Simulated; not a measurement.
# ZrTaN: from a guess to a relaxed structure

Aim: relax a trial structure of ZrTaN and see where it ends.

Program: an electronic-structure code. Level of theory: DFT PBE, scalar-relativistic, plane waves, PAW. These are calculated values, not measurements.

**1. The structure to begin with**

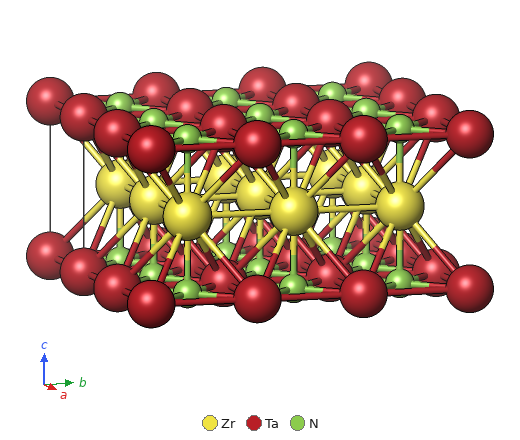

Start, viewed slightly off an axis; zirconium yellow, tantalum red, nitrogen green. 3×3×1 cells are drawn. Atoms on the faces are drawn again on the opposite ones.

Coordinates:

```xyz
3
Lattice="3.0325 0.0000 0.0000 0.0000 3.0325 0.0000 0.0000 0.0000 4.2598" Properties=species:S:1:pos:R:3 pbc="T T T"
Zr    1.5163    1.5163    2.1299
Ta    0.0000    0.0000    0.0000
N     1.5163    1.5163    0.0000
```

The cell is invented: species swapped into a database cell of LiHPd (P4/mmm, No. 123), with Zr on the Li sites, N on the H sites and Ta on the Pd sites. The dimensions are guesses.

**2. A first look at the guess**

Contents of input.yaml:

```yaml
crystal:
  lattice:
    - [3.03253981, 0.0, 0.0]
    - [0.0, 3.03253981, 0.0]
    - [0.0, 0.0, 4.25980726]
  atoms:
    - { symbol: Zr, position: [0.5, 0.5, 0.5] }
    - { symbol: Ta, position: [0.0, 0.0, 0.0] }
    - { symbol: "N", position: [0.5, 0.5, 0.0] }
basis:
  ecutwfc: 420
kpoints:
  mp_grid: { grid: [6, 6, 4] }
hamiltonian:
  xc: pbe
scf:
  occupations: { method: gaussian, width: 0.1 }
  lower_state_search: "off"
output:
  forces: true
  stress: true
  eigenvalues: true
```

Launch:

```console
$ dft run input.yaml --threads 1 --pin off --max-ram 2560MiB --backend cpu --events-out ev --progress --plain --runs-dir out
```

The program printed, cut to the lines that bear on the results:

```text
Warning: RAYON_NUM_THREADS=1 ignored (pool sized by the plan → 1); use --threads N
[...]
Pseudopotentials: kind: paw
Pseudopotential: Zr, paw, valence charge 12, recommended cutoff 420 eV (normal), Zr.paw
Pseudopotential: Ta, paw, valence charge 13, recommended cutoff 420 eV (normal), Ta.paw
Pseudopotential: N, paw, valence charge 5, recommended cutoff 420 eV (normal), N.paw
Functional definition: PBE
[...]
Crystal: 3 atoms, lattice volume = 39.174 Å³
Basis set: ecut = 420 eV, 767 PW (Γ), exchange–correlation on 48×48×60 points (8 copies of the dense FFT grid, shifted against one another)
Bands: 19, of which v1, the nominal top of the filled ones, is band 15 counted from 1 (14 counted from 0)
Symmetry: 16 space group operations
[...]
Free energy (F): -14502.213359 eV
[...]
E sigma→0 (E₀):  -14502.208362 eV
Entropy (-TS):   -0.009994 eV (-3.331 meV/atom)
Fermi energy:    19.514049 eV
[...]
--- Forces (eV/Å), atoms counted from 1 ---
  atom   1  Zr     0.00000000    -0.00000000    -0.00000000
  atom   2  Ta    -0.00000000     0.00000000     0.00000000
  atom   3  N     -0.00000000    -0.00000000    -0.00000000
[...]
--- Stress (GPa, compression-positive) ---
       20.176026       0.000000       0.000000
        0.000000      20.176026      -0.000000
        0.000000      -0.000000      56.011318
  P = ⅓ Tr σ = 32.1211 GPa (321.211 kbar)
--- Band table (eV; the first three rows and the last of 30) ---
  k-point 0: bands = ["-48.5407", "-28.4811", "-15.0837", "-15.0837", "-14.9626", "-6.9113", "-6.1600", "-6.1600", "2.1047", "14.2854", "15.4671", "16.0858", "16.3233", "16.3233", "19.5347", "19.5347", "19.8930", "21.5326", "22.2664"]
[...]
```

Wall time 1.8 s (1 thread of Arm Neoverse V1, shared host); peak memory 0.32 GiB.

From the probe: pressure 32.1 GPa, largest force 0.00 eV/Å, gap on this mesh none (metal). A guess like this is first relaxed loosely on the coarse mesh.

**3. Spin check on a coarse mesh**

Edit input.yaml of step 2 so:

```diff
@@ -7,3 +7,3 @@
     - { symbol: Zr, position: [0.5, 0.5, 0.5] }
-    - { symbol: Ta, position: [0.0, 0.0, 0.0] }
+    - { symbol: Ta, position: [0.0, 0.0, 0.0], spin: 1.0 }
     - { symbol: "N", position: [0.5, 0.5, 0.0] }
@@ -22 +22,4 @@
   eigenvalues: true
+  populations: true
+magnetization:
+  spin_polarized: true
```

Launch:

```console
$ dft run input.yaml --threads 1 --pin off --max-ram 2560MiB --backend cpu --events-out ev --progress --plain --runs-dir out
```

The program printed, cut to the lines that bear on the results:

```text
[...]
SCF converged after 15 iterations
Magnetization: -0.0000 μB (15.0000 up, 15.0000 down)
Absolute magnetization: 0.0000 μB (∫|ρ↑−ρ↓|, with the PAW one-centre terms)
Spin contamination: 0.0000 ħ² per cell (⟨S²⟩ above its minimum at these occupations)
Per-site moments (μB) at R_I (Å): [(-8.856859022111239e-7, 0.878585247375), (2.4312713256689396e-7, 0.8845359038460303), (-7.345053543138425e-8, 0.878585247375)]
[...]
  k-point 0 ↑: bands = ["-48.5407", "-28.4812", "-15.0837", "-15.0837", "-14.9626", "-6.9113", "-6.1600", "-6.1600", "2.1048", "14.2854", "15.4671", "16.0858", "16.3233", "16.3233", "19.5347", "19.5347", "19.8930", "21.5326", "22.2664", "25.2670"]
[...]
--- Löwdin populations: 3 sites ---
  site symbol       q [e]    m [muB]
     0     Zr     11.8167    -0.0000
     1     Ta     12.4293     0.0000
     2      N      5.6209    -0.0000
  spilling = 0.004436 (of n_electrons = 30.000000)
```

It took 6.3 s on 1 thread of Arm Neoverse V1, shared host; peak memory 0.33 GiB.

Per atom:

| atom | Löwdin electrons |
| --- | --- |
| Zr1 | 11.82 |
| Ta2 | 12.43 |
| N3 | 5.62 |

The same cell is solved with trial moments on Ta. The largest site moment that stays is 0.00 μB and the cell's total 0.00 μB. The workflow keeps spin only above 0.25 μB on a site, so the next run goes without spin.

(Part 1 of 3 ends here.)
